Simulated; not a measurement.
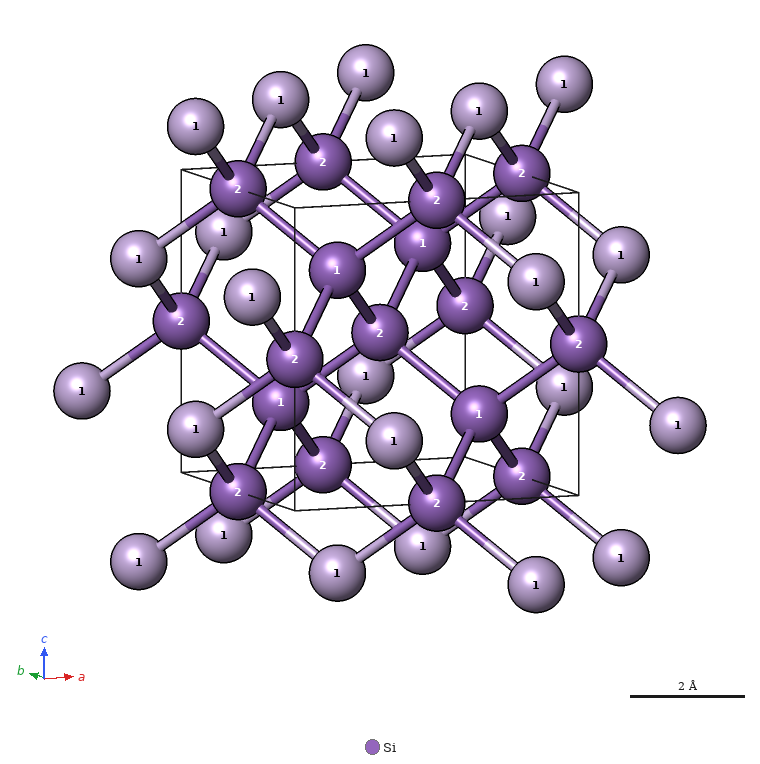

The input geometry (ball-and-stick view of the cell 4 times as large as that of the calculation, set on its symmetry axes, seen slightly off an axis; neighbours outside the cell are drawn fainter; atoms are numbered from 1 in the order of the input). Near neighbours in the crystal (not all of them lie inside the picture): Si has 4 Si at 2.34 Å.

## Geometry relaxation, with input and output: Si

- system: Si (2 atoms in the cell)
- method: DFT LDA, scalar-relativistic, plane waves, PAW, no spin polarisation

The structure derives from a Materials Project entry. Figures and captions count atoms from 1; the log counts them from 0 in places.

Input
```yaml
crystal:
  lattice:
    - [0.0, 2.7009711377, 2.7009711377]
    - [2.7009711377, 0.0, 2.7009711377]
    - [2.7009711377, 2.7009711377, 0.0]
  atoms:
    - { symbol: Si, position: [0.75, 0.75, 0.75] }
    - { symbol: Si, position: [0.5, 0.5, 0.5] }
basis:
  ecutwfc: 420
kpoints:
  mp_grid: { grid: [12, 12, 12] }
hamiltonian:
  xc: lda
scf:
  occupations: { method: gaussian, width: 0.02 }
output:
  forces: true
  stress: true
  eigenvalues: true
  write_density: true
  write_potential: true
  elf: true
  volumetric_format: npy
relax:
  adjacent_minimum: "off"
  f_tol: 0.005
  max_steps: 80
  cell: { stress_tol: 0.05 }
```

Machine: 8 threads of Intel Xeon @ 2.50GHz (Skylake/Cascade Lake), 189 GiB of memory available, shared host.

Launch command:
```bash
dft run input.yaml --threads 8 --pin off --max-ram 20480MiB --backend cpu --events-out ev --progress --plain --runs-dir out
```

Log
```
Engine: dft, x86_64-unknown-linux-gnu
Pseudopotentials: kind: paw
Pseudopotential: Si, paw, valence charge 4, recommended cutoff 420 eV (normal), Si.paw
Functional definition: SPW92
  exchange = slater_x
  correlation = pw_c
Crystal: 2 atoms, lattice volume = 39.408 Å³
Basis set: ecut = 420 eV, 749 PW (Γ)
Bands: 8, of which v1, the nominal top of the filled ones, is band 4 counted from 1 (3 counted from 0)
Symmetry: 48 space group operations
Space group: Fd-3m (ITA 227), of the structure as read, at distance tolerance 3.4e-5 Å
k-points: 72 of 1728
Non-local potential: Si, projectors of the file, l = 0: 2, l = 1: 2, l = 2: 2
PAW form: soft (Blöchl's): semilocal exchange-correlation on the pseudo side does not see the compensation charge
PAW frozen core: Si, regenerated for the run's functional, and the local potential with it (the file was generated under x = pbe(κ = 0.804, μ = 0.2195149727645171), c = pbe(β = 0.06672455060314922))
PAW one-centre angular grid: Si, 110 points (default); XC on 64 Gauss nodes
Initial density: superposition of atomic densities (neutral atoms: chi_scale 0, normalization atom), corrected by the library's trained network
Initial wavefunctions: pseudopotential atomic-orbital guess
Functional: x = slater, c = lda
SCF iter   1: F=—  HF=-1217.297308 eV  |F-HF|=—  |Δ(HF+E_count)|=         —  Δρ=4.22e-3  dr2=4.14e-3  ethr=1.77e-3  ⟨swp⟩=6.2  Hψ=5261  notcnv=0
preconditioner: auto → none  [insulator: Δε(μ)=0.453 eV  Ē_g=9.483 eV  σ=0.020 eV  W_gap=1.00  n_scr=8 (ndim 8)  ℏωp=16.7 eV  f_vac=0.000  D(μ)=0.00/eV (n_scr^D=0)  ε∞_Penn≈4.1]
SCF iter   2: F=—  HF=-1217.296729 eV  |F-HF|=—  |Δ(HF+E_count)|=   5.79e-4  Δρ=1.95e-3  dr2=8.67e-4  ethr=5.18e-5  ⟨swp⟩=2.3  Hψ=1378  notcnv=0
SCF iter   3: F=—  HF=-1217.296563 eV  |F-HF|=—  |Δ(HF+E_count)|=   1.67e-4  Δρ=8.93e-5  dr2=2.70e-6  ethr=1.08e-5  ⟨swp⟩=1.4  Hψ=659  notcnv=0
SCF iter   4: F=—  HF=-1217.296563 eV  |F-HF|=—  |Δ(HF+E_count)|=   2.78e-7  Δρ=2.55e-5  dr2=2.66e-7  ethr=3.37e-8  ⟨swp⟩=2.1  Hψ=863  notcnv=0
iter 5 did not close the SCF: its close was put off for the readings that it lacked (scf_convergence_deferred on its scf_iter line)
SCF iter   5: F=-1217.296563 eV  HF=-1217.296563 eV  |F-HF|=6.71e-9  |Δ(HF+E_count)|=   9.14e-8  Δρ=7.39e-6  dr2=1.59e-8  ethr=3.32e-9  ⟨swp⟩=2.0  Hψ=864  notcnv=0
SCF iter   6: F=-1217.296563 eV  HF=-1217.296563 eV  |F-HF|=1.36e-12  |Δ(HF+E_count)|=   4.59e-9  Δρ=2.25e-7  dr2=1.04e-11  ethr=1.98e-10  ⟨swp⟩=5.0  Hψ=2813  notcnv=0
SCF 1 converged in 6 iterations: F = -1217.296563 eV  dr2 = 1.04e-11
  greatest PAW one-centre occupation: 0.641 electrons in one spin orbital (limit 2), on the Si atom at site 1 (counted from 0), in its partial waves of l = 0
relax step   1: F+E_penalty+E_count = -1217.29656280 eV  Δ(F+E_penalty+E_count) = +0.000e0 eV  max|allowed force component| = 4.626e-18 eV/Å  Δτ_max = 0.0000 Å  P = +0.003 GPa  Ω = 39.408 Å³  (6 SCF iters, accepted)
Initial density: handed on by an earlier stage of this run
Initial wavefunctions: pseudopotential atomic-orbital guess (no wavefunctions were taken with the density)
iter 1 solved again at ethr=9.55e-8 eV; its pass at ethr=3.10e-3 eV (dr2=7.64e-6 eV) is discarded
SCF iter   1: F=—  HF=-1217.296563 eV  |F-HF|=—  |Δ(HF+E_count)|=         —  Δρ=1.57e-7  dr2=2.46e-12  ethr=9.55e-8  ⟨swp⟩=3.0  Hψ=7030  notcnv=0
eigensolver tolerance schedule: the retry pair's looser diagonalisation over-reported the residual by 3111574.76 of it (diagonalisation noise at an unbounded share of the residual, at the tolerance the schedule requests for it); recorded, not acted on — ethr = c·dr2/N_el stays at c = 1.0e-1
preconditioner: auto → none  [insulator: Δε(μ)=0.444 eV  Ē_g=9.481 eV  σ=0.020 eV  W_gap=1.00  n_scr=8 (ndim 8)  ℏωp=16.7 eV  f_vac=0.000  D(μ)=0.00/eV (n_scr^D=0)  ε∞_Penn≈4.1]
SCF iter   2: F=—  HF=-1217.296563 eV  |F-HF|=—  |Δ(HF+E_count)|=   6.10e-7  Δρ=1.90e-7  dr2=7.48e-12  ethr=1.00e-12  ⟨swp⟩=8.7  Hψ=3628  notcnv=0
SCF iter   3: F=-1217.296563 eV  HF=-1217.296563 eV  |F-HF|=2.27e-13  |Δ(HF+E_count)|=  6.82e-13  Δρ=1.13e-7  dr2=2.58e-12  ethr=1.00e-12  ⟨swp⟩=3.1  Hψ=2022  notcnv=0
SCF 2 converged in 3 iterations: F = -1217.296563 eV  dr2 = 2.58e-12
relax step   2: F+E_penalty+E_count = -1217.29656280 eV  Δ(F+E_penalty+E_count) = -3.183e-12 eV  max|allowed force component| = 1.388e-17 eV/Å  Δτ_max = 0.0000 Å  P = +0.003 GPa  Ω = 39.408 Å³  stress off target by 3.45e-3 GPa  SCF on the basis re-selected at this cell (its energy is not comparable with the rows above)  (3 SCF iters)
```

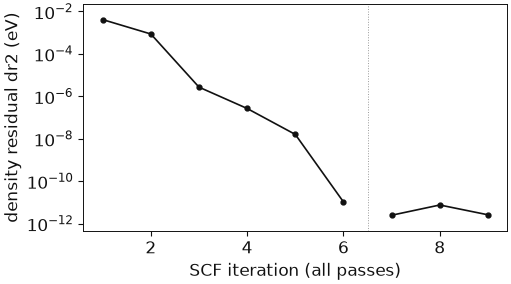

Convergence of the self-consistent field: density residual dr2 against the SCF iteration. The dotted lines part the SCF passes of the relaxation: geometry steps, rejected trials and re-solves on a re-selected basis. The passes take 6 and 3 iterations.

```
basis re-selected at this cell: Δ(F+E_penalty+E_count) = -3.183e-12 eV, ΔP = +0.000 GPa vs the last step (what re-selecting the basis moved, of the pressure what is left beyond the Pulay correction that the steps carried, after the strain that the cell walked since its last selection, with what the two solves' SCF thresholds leave and, on support functions, any second-order correction that the steps lacked; it is no measure of the basis error at this ecutwfc). This SCF's stress stands 3.45e-3 GPa from its target on what of the cell is left free (relax.cell.stress_tol is 5.00e-2 GPa) and its largest allowed force component is 1.39e-17 eV/Å (relax.f_tol is 5.00e-3 eV/Å): within both
SCF converged after 3 iterations
Free energy (F): -1217.296563 eV
Harris-Foulkes:  -1217.296563 eV  (|F-HF|=2.27e-13)
Internal energy: -1217.296563 eV  (E = F + TS)
E sigma→0 (E₀):  -1217.296563 eV
Fermi energy:    6.440235 eV
--- Per-component energies (eV) ---
  E_band       = 8.793743
  E_kinetic    = 81.467312
  E_local      = -55.914069  (includes V_loc(G=0)·N_el)
  E_nonlocal   = 54.268891
  E_hartree    = 14.685994
  E_xc         = -109.860571
  E_vxc        = -94.574967  (∫ρ·V_xc dr)
  E_paw        = -972.364370  (= ΣΔE_a)
  E_vpaw       = -5.825421  (= ΣTr[D̂ρ^β])
  E_aug_tail   = 0.000011  (compensation charges beyond the density's cutoff)
  E_ewald      = -229.748422
  E_core_change = 0.168661  (= ΣΔE_core)
  E_smearing   = -0.000000  (= −TS)
  E_closure    = 0.000000  (closes the sum)
  Σ components = -1217.296563   (vs F -1217.296563, Δ=0.00e0)
--- Forces (eV/Å), atoms counted from 1 ---
  atom   1  Si    -0.00000000     0.00000000    -0.00000000
  atom   2  Si    -0.00000000     0.00000000    -0.00000000
  max |Σ_I F_I| component: 4.63e-17 eV/Å
--- Stress (GPa, compression-positive) ---
        0.003451      -0.000000      -0.000000
       -0.000000       0.003451       0.000000
       -0.000000      -0.000000       0.003451
  P = ⅓ Tr σ = 0.0035 GPa (0.035 kbar)
--- Band table (eV; the first three rows and the last of 72) ---
  k-point 0: bands = ["-5.8556", "6.2187", "6.2187", "6.2187", "8.7517", "8.7517", "8.7517", "9.5817"]
  k-point 1: bands = ["-5.7633", "5.3476", "6.0721", "6.0721", "8.7927", "8.9665", "8.9665", "10.2439"]
  k-point 2: bands = ["-5.4893", "3.8072", "5.7612", "5.7612", "8.5248", "9.4063", "9.4063", "11.6586"]
  k-point 71: bands = ["-1.4810", "-1.4810", "2.2746", "2.2746", "10.4021", "10.4021", "11.1966", "11.1966"]
--- Relaxed structure (1 steps of the walk, 1 accepted, 1 SCFs on fresh bases) ---
  F+E_penalty+E_count = -1217.29656280 eV   max|allowed force component| = 1.388e-17 eV/Å   (the final SCF, on the basis selected at the relaxed cell)
  cell:  # Å, volume = 39.4085 Å³
    - [0.0, 2.7009711377, 2.7009711377]
    - [2.7009711377, 0.0, 2.7009711377]
    - [2.7009711377, 2.7009711377, 0.0]
  atoms:
    - { symbol: Si, position: [0.75, 0.75, 0.75] }
    - { symbol: Si, position: [0.5, 0.5, 0.5] }
```

Trajectory as extended XYZ (Å, eV, eV/Å), 2 frames, from step=1 to step=2
```
2
Lattice="0.0000 2.7010 2.7010 2.7010 0.0000 2.7010 2.7010 2.7010 0.0000" Properties=species:S:1:pos:R:3:forces:R:3 step=1 energy=-1217.29656 pressure_GPa=0.00
Si    4.0515    4.0515    4.0515    0.0000   0.0000   0.0000
Si    2.7010    2.7010    2.7010    0.0000   0.0000   0.0000
2
Lattice="0.0000 2.7010 2.7010 2.7010 0.0000 2.7010 2.7010 2.7010 0.0000" Properties=species:S:1:pos:R:3:forces:R:3 step=2 energy=-1217.29656 pressure_GPa=0.00
Si    4.0515    4.0515    4.0515    0.0000   0.0000   0.0000
Si    2.7010    2.7010    2.7010    0.0000   0.0000   0.0000
```

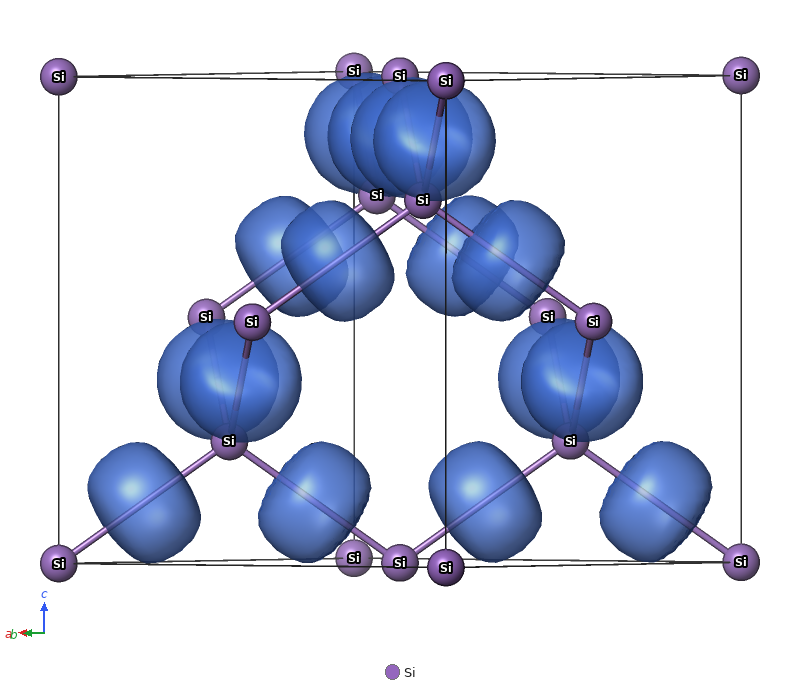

Isosurface of the electron localisation function at 0.8 (blue), seen at an oblique angle. Core shells and regions of very low density are left out. Sticks mark near contacts. The outline is the cell set on symmetry axes. The ELF exceeds this value in 16 regions between bonded Si–Si atoms (shared pairs), counted in one cell of 8 atoms. Profiles from the grid: Si–Si (2.34 Å): the ELF peaks at about 0.95 between the atoms, which marks a covalent bond. Core electrons are frozen (PAW), so the fields are smoothed inside the atomic spheres.

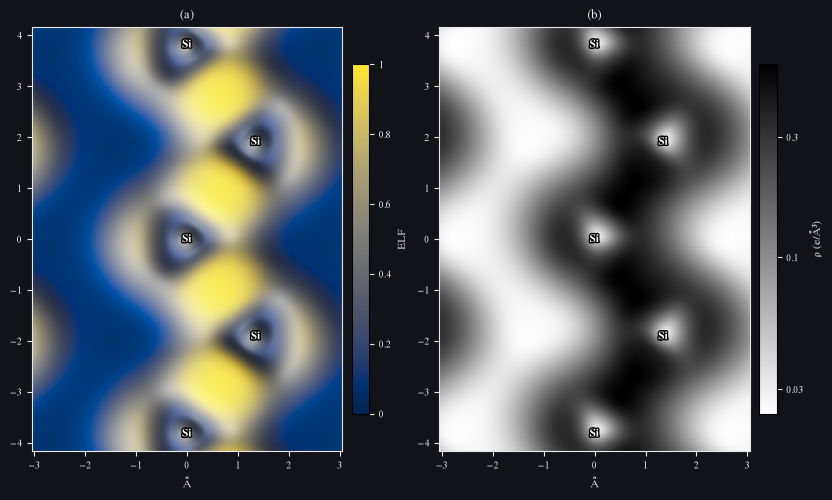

(a) ELF; (b) valence charge density (pseudo) on the (110) plane of the conventional cell. Atoms in the plane: Si. Si–Si (2.34 Å): ρ is about 0.57 e/Å³ halfway, a local maximum along the line; the ELF peaks at about 0.95 between the atoms, which marks a shared electron pair. Away from the nuclei the density in this plane falls to 0.02 e/Å³ at its lowest.

Summary

| quantity | value |
| --- | --- |
| outcome | converged |
| space group (tolerance 0.01 Å) | Fd-3m (227) |
| electrons treated | 8 |
| free energy | −1217.2966 eV |
| Fermi energy | 6.440 eV |
| gap on the k-point mesh | 0.44 eV |
| pressure | 0.00 GPa |
| final volume | 39.41 Å³ |
| largest force (length of the vector) at the end | under 0.001 eV/Å |
| final cell | a = 3.820 Å, b = 3.820 Å, c = 3.820 Å, α = 60.00°, β = 60.00°, γ = 60.00° |
| wall time | 6 s (CPU time 8.3 s) |
| peak memory | 0.35 GiB |
